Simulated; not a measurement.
# Collinear magnetic orders of HoNi2B2C

Does HoNi2B2C prefer parallel or opposed moments?

Method: PBEsol with U = 6 eV on Ho f; plane-wave spin-polarised DFT, collinear, default PAW files, self-consistent single point.

In doubt: a part-filled 4f shell, where there is one, can sit in one of many states, so energies may not be the lowest and differences between runs may mislead.

**1. Set-up**

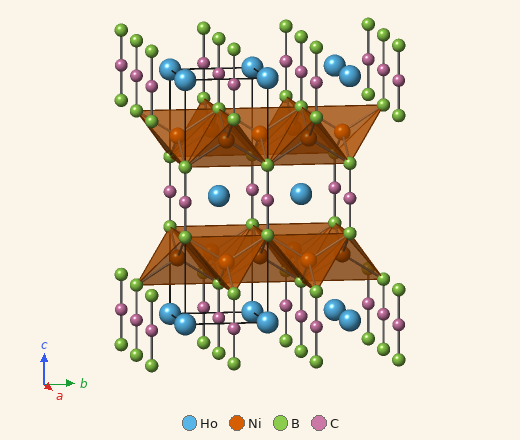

The cell as given, slightly off an axis (holmium blue, nickel orange, boron green, carbon pink). 1×2×1 cells are drawn. This picture shows the conventional cell, with its axes. Some periodic images of atoms are drawn too.

**2. Order 1, typed as ferro +++**

The density is converged from the given moments; the state reached depends on that start.

All moments start parallel, the simplest order.

File input.yaml:

```yaml
crystal:
  lattice:
    - [-1.764932, 1.764932, 5.191468]
    - [1.764932, -1.764932, 5.191468]
    - [1.764932, 1.764932, -5.191468]
  atoms:
    - { symbol: Ho, position: [0.0, 0.0, 0.0], spin: 4.0 }
    - { symbol: Ni, position: [0.75, 0.25, 0.5], spin: 1.0 }
    - { symbol: Ni, position: [0.25, 0.75, 0.5], spin: 1.0 }
    - { symbol: B, position: [0.356481, 0.356481, 0.0] }
    - { symbol: B, position: [0.643519, 0.643519, 0.0] }
    - { symbol: C, position: [0.5, 0.5, 0.0] }
magnetization:
  spin_polarized: true
kpoints:
  mp_grid: { grid: [18, 18, 18] }
hamiltonian:
  xc: pbesol
  hubbard: { sites: [{ species: Ho, l: f, u_eff: 6.0 }] }
scf:
  occupations: { method: fermi_dirac, width: 0.1 }
checkpoint:
  write: ground.run
  compress: false
  write_wavefunctions: false
  write_every: 100000
```

Run with:

```console
dft run input.yaml --threads 8 --pin off --max-ram 15360MiB --backend cpu --events-out ev --progress --plain --runs-dir out
```

Numbers of over 12 decimals in the logs are rounded to 6 here.

Output:

```text
basis.fft_grid_basis auto: the FFT boxes are laid along the combinations [[1, 0, 1], [0, 1, 1], [0, 0, 1]] of the cell's own vectors, 3.530, 3.530 and 5.760 Å long. The dense box has 24×24×40 points. Along the cell's own vectors, as sized, it would have 40×40×40, 2.78 times as many. Of the 16 symmetry operations that the crystal satisfies within crystal.symmetry.tolerance (time reversal apart; of a slab, those that k [...]
Ho: projections on atomic orbitals take those of the free atom [Kr 4d10] 4f11 5s2 5p6 5d0 6s2, of charge +0.00 (hamiltonian.pseudopotentials.projection_atoms); the dataset's partial waves leave at most 4.5e-4 of an orbital's norm unspanned inside its sphere
Ni: projections on atomic orbitals take those of the free atom [Ne] 3s2 3p6 3d8 4s2, of charge +0.00 (hamiltonian.pseudopotentials.projection_atoms); the dataset's partial waves leave at most 1.6e-6 of an orbital's norm unspanned inside its sphere
B: projections on atomic orbitals take those of the free atom [He] 2s2 2p1, of charge +0.00 (hamiltonian.pseudopotentials.projection_atoms); the dataset's partial waves leave at most 3.0e-9 of an orbital's norm unspanned inside its sphere
C: projections on atomic orbitals take those of the free atom [He] 2s2 2p2, of charge +0.00 (hamiltonian.pseudopotentials.projection_atoms); the dataset's partial waves leave at most 3.7e-9 of an orbital's norm unspanned inside its sphere
Engine: dft, aarch64-unknown-linux-gnu
Pseudopotentials: kind: paw
Pseudopotential: Ho, paw, valence charge 21, recommended cutoff 420 eV (normal), Ho.paw
Pseudopotential: Ni, paw, valence charge 18, recommended cutoff 420 eV (normal), Ni.paw
Pseudopotential: B, paw, valence charge 3, recommended cutoff 420 eV (normal), B.paw
Pseudopotential: C, paw, valence charge 4, recommended cutoff 420 eV (normal), C.paw
Functional definition: PBEsol
  exchange = pbesol_x
  correlation = pbesol_c
Crystal: 6 atoms, lattice volume = 64.685 Å³
Basis set: ecut = 420 eV, 1289 PW (Γ), FFT grids on a1+a3, a2+a3, a3
Bands: 46, of which v1, the nominal top of the filled ones, is band 34 counted from 1 (33 counted from 0)
Symmetry: 16 space group operations
Space group: I4/mmm (ITA 139), of the structure as read, at distance tolerance 4.0e-5 Å
Magnetic group: BNS 139.531 (UNI 1191), of the structure as read, at distance tolerance 4.0e-5 Å
k-points: 480 of 5832
Non-local potential: Ho, projectors of the file, l = 0: 3, l = 1: 2, l = 2: 2, l = 3: 3
Non-local potential: Ni, projectors of the file, l = 0: 3, l = 1: 2, l = 2: 3, l = 3: 1
Non-local potential: B, projectors of the file, l = 0: 2, l = 1: 2, l = 2: 1
Non-local potential: C, projectors of the file, l = 0: 2, l = 1: 2, l = 2: 1
PAW form: soft (Blöchl's): semilocal exchange-correlation on the pseudo side does not see the compensation charge
PAW frozen core: Ho, regenerated for the run's functional, and the local potential with it (the file was generated under x = pbe(κ = 0.804, μ = 0.219515), c = pbe(β = 0.066725))
PAW frozen core: Ni, regenerated for the run's functional, and the local potential with it (the file was generated under x = pbe(κ = 0.804, μ = 0.219515), c = pbe(β = 0.066725))
PAW frozen core: B, regenerated for the run's functional, and the local potential with it (the file was generated under x = pbe(κ = 0.804, μ = 0.219515), c = pbe(β = 0.066725))
PAW frozen core: C, regenerated for the run's functional, and the local potential with it (the file was generated under x = pbe(κ = 0.804, μ = 0.219515), c = pbe(β = 0.066725))
PAW one-centre angular grid: Ho, 590 points (default); XC on 64 Gauss nodes
PAW one-centre angular grid: Ni, 590 points (default); XC on 64 Gauss nodes
PAW one-centre angular grid: B, 110 points (default); XC on 64 Gauss nodes
PAW one-centre angular grid: C, 110 points (default); XC on 64 Gauss nodes
Initial density: superposition of atomic densities (chi_scale 0.1, normalization cell, long waves kept (reshape's long-wave potential 0.03 eV rms))
Starting moments: Σ|m| = 2 μB on 2 of 6 sites
Initial wavefunctions: pseudopotential atomic-orbital guess
Functional: x = pbesol(κ = 0.804, μ = 0.123457), c = pbesol(β = 0.046)
SCF iter   1: F=—  HF=-23374.338527 eV  |F-HF|=—  |Δ(HF+E_count)|=         —  Δρ=1.44e-1 (↑1.44e-1 ↓8.95e-2)  dr2=3.06e1  dr2_m=1.13e0  M=4.740 μB ∫|m|=4.991 μB  β_m=0.30  ethr=3.10e-3  ⟨swp⟩=5.2  Hψ=175013  notcnv=0  defer=452
preconditioner: auto → Kerker (q_TF=auto, 2.744 Å⁻¹)  [metal: Δε(μ)=0.001 eV  Ē_g=11.365 eV  σ=0.100 eV  W_gap=0.00  n_scr=24 (ndim 8)  ℏωp=32.3 eV  f_vac=0.000  D(μ)=2.86/eV (n_scr^D=32)]
spin=Collinear: Kerker preconditioning applied to the charge; magnetization (m = ρ↑ − ρ↓) channel mixes plain (no charge-response kernel on spin).
SCF iter   2: F=—  HF=-23372.673658 eV  |F-HF|=—  |Δ(HF+E_count)|=    1.66e0  Δρ=1.26e-1 (↑3.67e-2 ↓1.26e-1)  dr2=9.36e0  dr2_m=1.79e0  M=4.389 μB ∫|m|=4.525 μB  β_m=0.27  ethr=3.10e-3  ⟨swp⟩=2.9  Hψ=99714  notcnv=2  defer=2
SCF iter   3: F=—  HF=-23371.932260 eV  |F-HF|=—  |Δ(HF+E_count)|=   7.41e-1  Δρ=5.23e-2 (↑3.95e-2 ↓5.23e-2)  dr2=1.55e0  dr2_m=9.71e-1  M=4.510 μB ∫|m|=4.671 μB  β_m=0.10  ethr=3.10e-3  ⟨swp⟩=2.8  Hψ=92242  notcnv=0  defer=2
SCF iter   4: F=—  HF=-23372.048769 eV  |F-HF|=—  |Δ(HF+E_count)|=   1.17e-1  Δρ=5.00e-2 (↑2.90e-2 ↓5.00e-2)  dr2=1.10e0  dr2_m=7.44e-1  M=4.472 μB ∫|m|=4.617 μB  β_m=0.29  ethr=2.31e-3  ⟨swp⟩=1.1  Hψ=48773  notcnv=0  defer=1
SCF iter   5: F=—  HF=-23372.292931 eV  |F-HF|=—  |Δ(HF+E_count)|=   2.44e-1  Δρ=1.69e-2 (↑1.69e-2 ↓1.27e-2)  dr2=9.63e-2  dr2_m=1.13e-1  M=4.297 μB ∫|m|=4.407 μB  β_m=0.51  ethr=1.64e-3  ⟨swp⟩=3.0  Hψ=84931  notcnv=0
SCF iter   6: F=—  HF=-23372.285894 eV  |F-HF|=—  |Δ(HF+E_count)|=   7.04e-3  Δρ=7.58e-3 (↑7.58e-3 ↓4.50e-3)  dr2=9.21e-3  dr2_m=2.00e-2  M=4.169 μB ∫|m|=4.255 μB  β_m=0.76  ethr=1.44e-4  ⟨swp⟩=2.0  Hψ=93912  notcnv=0  defer=1
SCF iter   7: F=—  HF=-23372.320310 eV  |F-HF|=—  |Δ(HF+E_count)|=   3.44e-2  Δρ=4.91e-3 (↑2.19e-3 ↓4.91e-3)  dr2=1.35e-2  dr2_m=3.55e-3  M=4.103 μB ∫|m|=4.170 μB  β_m=0.65  ethr=1.38e-5  ⟨swp⟩=2.1  Hψ=84978  notcnv=0
SCF iter   8: F=—  HF=-23372.311369 eV  |F-HF|=—  |Δ(HF+E_count)|=   8.94e-3  Δρ=1.48e-3 (↑1.08e-3 ↓1.48e-3)  dr2=1.15e-3  dr2_m=6.83e-4  M=4.077 μB ∫|m|=4.135 μB  β_m=0.82  ethr=1.38e-5  ⟨swp⟩=2.7  Hψ=78836  notcnv=2
SCF iter   9: F=—  HF=-23372.311518 eV  |F-HF|=—  |Δ(HF+E_count)|=   1.50e-4  Δρ=5.71e-4 (↑1.76e-4 ↓5.71e-4)  dr2=3.79e-4  dr2_m=4.88e-5  M=4.055 μB ∫|m|=4.107 μB  β_m=0.91  ethr=1.72e-6  ⟨swp⟩=2.0  Hψ=68894  notcnv=0
SCF iter  10: F=—  HF=-23372.311307 eV  |F-HF|=—  |Δ(HF+E_count)|=   2.11e-4  Δρ=2.64e-4 (↑1.39e-4 ↓2.64e-4)  dr2=5.60e-5  dr2_m=2.83e-6  M=4.052 μB ∫|m|=4.102 μB  β_m=0.95  ethr=5.65e-7  ⟨swp⟩=2.0  Hψ=71830  notcnv=0
Symmetry: 8 space group operations
k-points: 865 of 5832
Initial density: handed on by an earlier stage of this run
Starting moments: Σ|m| = 2 μB on 2 of 6 sites; this step starts from the density that it was given
[...]
iteration 1: the SCF starts in the orbital order of the open f shells that the search before it chose, by its bands or by converging an SCF in each of two, with that order's moments; no other order was found more than 0.2 meV higher (one found slightly lower counts as degenerate)
preconditioner: auto → Kerker (q_TF=auto, 2.744 Å⁻¹)  [metal: Δε(μ)=0.002 eV  Ē_g=11.830 eV  σ=0.100 eV  W_gap=0.00  n_scr=24 (ndim 8)  ℏωp=32.3 eV  f_vac=0.000  D(μ)=2.65/eV (n_scr^D=24)]
spin=Collinear: Kerker preconditioning applied to the charge; magnetization (m = ρ↑ − ρ↓) channel mixes plain (no charge-response kernel on spin).
SCF iter   2: F=—  HF=-23372.323102 eV  |F-HF|=—  |Δ(HF+E_count)|=         —  Δρ=1.33e-3 (↑1.33e-3 ↓1.26e-3)  dr2=5.67e-3  dr2_m=2.17e-5  M=4.047 μB ∫|m|=4.109 μB  β_m=0.30  ethr=1.49e-6  ⟨swp⟩=3.0  Hψ=189580  notcnv=0
Mixer restart at iter 2: flushing history
SCF iter   3: F=—  HF=-23372.322859 eV  |F-HF|=—  |Δ(HF+E_count)|=   2.42e-4  Δρ=8.15e-4 (↑8.15e-4 ↓7.73e-4)  dr2=1.10e-3  dr2_m=1.33e-5  M=4.048 μB ∫|m|=4.110 μB  β_m=0.28  ethr=1.49e-6  ⟨swp⟩=2.7  Hψ=144952  notcnv=0  defer=2
SCF iter   4: F=—  HF=-23372.322745 eV  |F-HF|=—  |Δ(HF+E_count)|=   1.15e-4  Δρ=3.69e-4 (↑3.69e-4 ↓2.79e-4)  dr2=8.34e-4  dr2_m=7.47e-6  M=4.048 μB ∫|m|=4.110 μB  β_m=0.39  ethr=1.49e-6  ⟨swp⟩=2.0  Hψ=93796  notcnv=0  defer=2
SCF iter   5: F=—  HF=-23372.322664 eV  |F-HF|=—  |Δ(HF+E_count)|=   8.10e-5  Δρ=1.86e-4 (↑1.86e-4 ↓1.37e-4)  dr2=2.23e-4  dr2_m=1.64e-6  M=4.048 μB ∫|m|=4.111 μB  β_m=0.38  ethr=1.25e-6  ⟨swp⟩=1.0  Hψ=79580  notcnv=0  defer=2
SCF iter   6: F=—  HF=-23372.322623 eV  |F-HF|=—  |Δ(HF+E_count)|=   4.12e-5  Δρ=8.04e-5 (↑6.62e-5 ↓8.04e-5)  dr2=2.69e-5  dr2_m=1.31e-7  M=4.049 μB ∫|m|=4.111 μB  β_m=0.56  ethr=3.32e-7  ⟨swp⟩=2.0  Hψ=105125  notcnv=0  defer=2
SCF iter   7: F=—  HF=-23372.322620 eV  |F-HF|=—  |Δ(HF+E_count)|=   2.79e-6  Δρ=3.57e-5 (↑1.99e-5 ↓3.57e-5)  dr2=2.57e-6  dr2_m=7.92e-8  M=4.049 μB ∫|m|=4.112 μB  β_m=0.78  ethr=4.02e-8  ⟨swp⟩=2.0  Hψ=127224  notcnv=0  defer=2
SCF iter   8: F=—  HF=-23372.322621 eV  |F-HF|=—  |Δ(HF+E_count)|=   6.92e-7  Δρ=4.02e-5 (↑4.02e-5 ↓3.71e-5)  dr2=3.34e-6  dr2_m=1.19e-8  M=4.049 μB ∫|m|=4.112 μB  β_m=0.89  ethr=3.84e-9  ⟨swp⟩=2.0  Hψ=129565  notcnv=0  defer=2
SCF iter   9: F=—  HF=-23372.322620 eV  |F-HF|=—  |Δ(HF+E_count)|=   3.17e-7  Δρ=4.52e-6 (↑2.44e-6 ↓4.52e-6)  dr2=2.44e-8  dr2_m=2.03e-9  M=4.049 μB ∫|m|=4.112 μB  β_m=0.94  ethr=3.84e-9  ⟨swp⟩=1.9  Hψ=100523  notcnv=0  defer=2
SCF iter  10: F=-23372.322620 eV  HF=-23372.322620 eV  |F-HF|=9.46e-11  |Δ(HF+E_count)|=   3.94e-8  Δρ=2.03e-6 (↑9.80e-7 ↓2.03e-6)  dr2=3.01e-9  dr2_m=3.47e-10  M=4.049 μB ∫|m|=4.112 μB  ethr=3.64e-11  ⟨swp⟩=3.5  Hψ=267702  notcnv=0
SCF 1 converged in 10 iterations: F = -23372.322620 eV  dr2 = 3.01e-9
  greatest PAW one-centre occupation: 1.001 electrons in one spin orbital (limit 2), on the Ni atom at site 2 (counted from 0), in its partial waves of l = 1
SCF converged after 20 iterations (10 of them in the search for the orbital order of the open f shells)
Magnetization: 4.0488 μB (35.5244 up, 31.4756 down)
Absolute magnetization: 4.1049 μB (∫|ρ↑−ρ↓|, with the PAW one-centre terms)
Spin contamination: 0.1188 ħ² per cell (⟨S²⟩ above its minimum at these occupations)
Per-site moments (μB) at R_I (Å): [(3.976024, 1.029596), (0.011604, 0.859081), (0.011604, 0.859081), (-0.00120389, 0.614686), (-0.00120389, 0.614686), (-0.010730, 0.614686)]
Free energy (F): -23372.322620 eV
Harris-Foulkes:  -23372.322620 eV  (|F-HF|=9.46e-11)
Internal energy: -23372.234518 eV  (E = F + TS)
E sigma→0 (E₀):  -23372.278569 eV
Entropy (-TS):   -0.088102 eV (-14.684 meV/atom)
Fermi energy:    15.691660 eV
--- Per-component energies (eV) ---
  E_band       = -575.639020
  E_kinetic    = 1135.682961
  E_local      = -11847.081670  (includes V_loc(G=0)·N_el)
  E_nonlocal   = 1923.664819
  E_hartree    = 5036.584711
  E_xc         = -481.372710
  E_vxc        = -586.750424  (∫ρ·V_xc dr)
  E_hubbard    = 0.230646  (on-site DFT+U / exact-exchange correction)
  E_vhub       = -29.586693  (the Hubbard potential's part of the band-sum identity)
  E_paw        = -10312.183314  (= ΣΔE_a)
  E_vpaw       = -1244.743051  (= ΣTr[D̂ρ^β])
  E_aug_tail   = 0.000902  (compensation charges beyond the density's cutoff)
  E_ewald      = -8829.097054
  E_core_change = 1.336191  (= ΣΔE_core)
  E_smearing   = -0.088102  (= −TS)
  E_closure    = -0.000000  (closes the sum)
  Σ components = -23372.322620   (vs F -23372.322620, Δ=0.00e0)
--- Band table (eV; the first three rows and the last of 1730) ---
  k-point 0 ↑: bands = [... 30 lower, 14.5258, 14.6625, 14.6747, 14.8989, 14.9018, 15.0306, 15.1534, 16.0253, ... 8 higher]
  k-point 1 ↑: bands = [... 30 lower, 14.2986, 14.4094, 14.5153, 14.6527, 14.8257, 15.3437, 15.5543, 16.0988, ... 8 higher]
  k-point 2 ↑: bands = [... 30 lower, 13.9186, 13.9976, 14.3512, 14.4232, 14.6734, 15.5237, 16.2196, 16.3874, ... 8 higher]
  k-point 864 ↓: bands = [... 30 lower, 15.1788, 16.1835, 16.7328, 16.9248, 17.0282, 17.0866, 18.3793, 18.4162, ... 8 higher]
Occupation matrices written to <dir>
```

Elapsed: 2.5 min, on 8 threads of Arm Neoverse V1, shared host; peak memory 3.8 GiB; 18 min of CPU time.

The column dr2 measures how far the density is from self-consistency, as an energy; F and HF (Harris–Foulkes) agree once it is small.

Site moment by atom:

| atom | site moment (μB) |
| --- | --- |
| Ho1 | 3.98 |
| Ni2 | 0.01 |
| Ni3 | 0.01 |
| B4 | 0.00 |
| B5 | 0.00 |
| C6 | -0.01 |

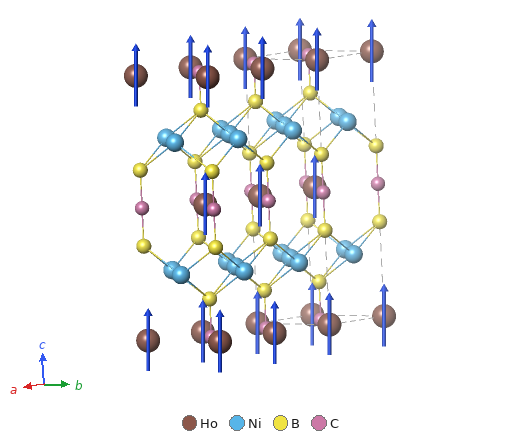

Site moment as arrows, the longest 3.98 μB. Up and down stand for the sign. Arrows give size and sign along the axis of quantisation, drawn up and down the page. 3×1×1 conventional cells are drawn. Some periodic images of atoms are drawn too.

The run ends ferromagnetic, with moments up to 3.98 μB; some typed moments fell under 0.15 μB.

**3. Run 2 (antiferro q=(0,1/2,0) +−−++−)**

Wavevectors q are in fractions of the reciprocal vectors of the first cell as typed.

Now an order with opposed moments, at the same cutoff and smearing.

The shells start from the occupation matrices of the lowest run so far, in the hope that the orders share one orbital state.

The cell is doubled to 12 atoms to hold this order.

File input.yaml:

```yaml
crystal:
  lattice:
    - [-1.764932, 1.764932, 5.191468]
    - [3.529864, -3.529864, 10.382936]
    - [1.764932, 1.764932, -5.191468]
  atoms:
    - { symbol: Ho, position: [0.0, 0.0, 0.0], spin: 4.0 }
    - { symbol: Ho, position: [0.0, 0.5, 0.0], spin: -4.0 }
    - { symbol: Ni, position: [0.75, 0.125, 0.5], spin: -1.0 }
    - { symbol: Ni, position: [0.75, 0.625, 0.5], spin: 1.0 }
    - { symbol: Ni, position: [0.25, 0.375, 0.5], spin: 1.0 }
    - { symbol: Ni, position: [0.25, 0.875, 0.5], spin: -1.0 }
    - { symbol: B, position: [0.356481, 0.1782405, 0.0] }
    - { symbol: B, position: [0.356481, 0.6782405, 0.0] }
    - { symbol: B, position: [0.643519, 0.3217595, 0.0] }
    - { symbol: B, position: [0.643519, 0.8217595, 0.0] }
    - { symbol: C, position: [0.5, 0.25, 0.0] }
    - { symbol: C, position: [0.5, 0.75, 0.0] }
magnetization:
  spin_polarized: true
kpoints:
  mp_grid: { grid: [18, 9, 18] }
hamiltonian:
  xc: pbesol
  hubbard:
    occupation_matrices:
      a0_more:
        matrix:
          - [0.9966, 0.0, 0.0, 0.0, -0.0003, 0.0, 0.0]
          - [0.0, 0.9966, -0.0002, 0.0, 0.0, -0.0004, 0.0001]
          - [0.0, -0.0002, 0.9966, 0.0, 0.0, -0.0001, 0.0004]
          - [0.0, 0.0, 0.0, 0.9964, 0.0, 0.0, 0.0]
          - [-0.0003, 0.0, 0.0, 0.0, 0.9969, 0.0, 0.0]
          - [0.0, -0.0004, -0.0001, 0.0, 0.0, 0.9966, -0.0002]
          - [0.0, 0.0001, 0.0004, 0.0, 0.0, -0.0002, 0.9966]
      a0_less:
        matrix:
          - [0.2167, 0.0, 0.0, 0.0, -0.4059, 0.0, 0.0]
          - [0.0, 0.5818, -0.3842, 0.0, 0.0, -0.2753, 0.1028]
          - [0.0, -0.3842, 0.5818, 0.0, 0.0, -0.1028, 0.2753]
          - [0.0, 0.0, 0.0, 0.0067, 0.0, 0.0, 0.0]
          - [-0.4059, 0.0, 0.0, 0.0, 0.7869, 0.0, 0.0]
          - [0.0, -0.2753, -0.1028, 0.0, 0.0, 0.4329, -0.3862]
          - [0.0, 0.1028, 0.2753, 0.0, 0.0, -0.3862, 0.4329]
    sites:
      - { site: 0, l: f, u_eff: 6.0, starting_ns: [{ spin: up, occupation_matrix: a0_more }, { spin: down, occupation_matrix: a0_less }] }
      - { site: 1, l: f, u_eff: 6.0, starting_ns: [{ spin: up, occupation_matrix: a0_less }, { spin: down, occupation_matrix: a0_more }] }
scf:
  occupations: { method: fermi_dirac, width: 0.1 }
  lower_state_search: "off"
checkpoint:
  write: ground.run
  compress: false
  write_wavefunctions: false
  write_every: 100000
```

Output:

```text
Warning: crystal.symmetry: narrowed to the stabiliser of the occupation matrices — unitary ops 4 → 2, anti-unitary 4 → 2; lowered by the specified shells (site 0, l: f), (site 1, l: f); largest admitted image defect 4.4e-16, smallest excluded 8.1e-1 — at a splitting's scale: the group the occupation matrices' own texture admits
basis.fft_grid_basis auto: the FFT boxes are laid along the combinations [[1, 0, 1], [0, 1, 2], [0, 0, 1]] of the cell's own vectors, 3.530, 7.060 and 5.760 Å long. The dense box has 24×48×40 points. Along the cell's own vectors, as sized, it would have 40×80×40, 2.78 times as many. Of the 4 symmetry operations that the crystal satisfies within crystal.symmetry.tolerance (time reversal apart; of a slab, those that ke [...]
Ho: projections on atomic orbitals take those of the free atom [Kr 4d10] 4f11 5s2 5p6 5d0 6s2, of charge +0.00 (hamiltonian.pseudopotentials.projection_atoms); the dataset's partial waves leave at most 4.5e-4 of an orbital's norm unspanned inside its sphere
Ni: projections on atomic orbitals take those of the free atom [Ne] 3s2 3p6 3d8 4s2, of charge +0.00 (hamiltonian.pseudopotentials.projection_atoms); the dataset's partial waves leave at most 1.6e-6 of an orbital's norm unspanned inside its sphere
B: projections on atomic orbitals take those of the free atom [He] 2s2 2p1, of charge +0.00 (hamiltonian.pseudopotentials.projection_atoms); the dataset's partial waves leave at most 3.0e-9 of an orbital's norm unspanned inside its sphere
C: projections on atomic orbitals take those of the free atom [He] 2s2 2p2, of charge +0.00 (hamiltonian.pseudopotentials.projection_atoms); the dataset's partial waves leave at most 3.7e-9 of an orbital's norm unspanned inside its sphere
Engine: dft, aarch64-unknown-linux-gnu
Pseudopotentials: kind: paw
Pseudopotential: Ho, paw, valence charge 21, recommended cutoff 420 eV (normal), Ho.paw
Pseudopotential: Ni, paw, valence charge 18, recommended cutoff 420 eV (normal), Ni.paw
Pseudopotential: B, paw, valence charge 3, recommended cutoff 420 eV (normal), B.paw
Pseudopotential: C, paw, valence charge 4, recommended cutoff 420 eV (normal), C.paw
Functional definition: PBEsol
  exchange = pbesol_x
  correlation = pbesol_c
Error: memory limit exceeded: the `cold-start seed` phase needs 15.86 GiB against the run's memory maximum of 15.00 GiB; largest carriers: wavefunctions 9.68 GiB, hubbard atomic tables 5.39 GiB, unmodelled-tail allowance 0.47 GiB, plane-wave basis 0.22 GiB, ion tables 0.09 GiB; a later phase of this entry needs more than this one; wavefunction blocks cannot be spilled: the DFT+U terms tabulate every k-point at once
with nothing else changed it takes a maximum of at least 15.86 GiB, with nothing to spare, and 17.45 GiB leaves up to a tenth: --max-ram 17.45GiB where that set the maximum, else more of the term that did, and with no share typed, where 17.45 GiB is over 0.88 of the host's memory or its container's limit, a share of 0.88 or more that holds the maximum too (--max-ram-frac F), where one does; The budget is ten eleventh [...]
```

It took 9.9 s on 8 threads; peak memory 5.9 GiB.

The run ended with an error.

The program's message: “Error: memory limit exceeded: the `cold-start seed` phase needs 15.86 GiB against the run's memory maximum of 15.00 GiB; largest carriers: wavefunctions 9.68 GiB, hubbard atomic tables 5.39 GiB, unmod …”

The program's reason: memory limit exceeded: the `cold-start seed` phase needs 15.86 GiB against the run's memory maximum of 15.00 GiB.

(Part 1 of 3 ends here.)

[Logs and program files are shortened in this print: banners, set-up blocks, solver, clock and traceback lines can be left out without a mark of their own.]

[Logs are printed without paths, hosts, clocks, repeated set-up lines and the standing remarks that a program may print on its own settings, such as how far it seeks lower states.]

[Hosts, paths, dates, database ids (printed as entryN), source tags and the programs' standing remarks are cut or masked in the printed files.]

[Where a cell is said to come from a database of computed structures, the database is the Materials Project.]
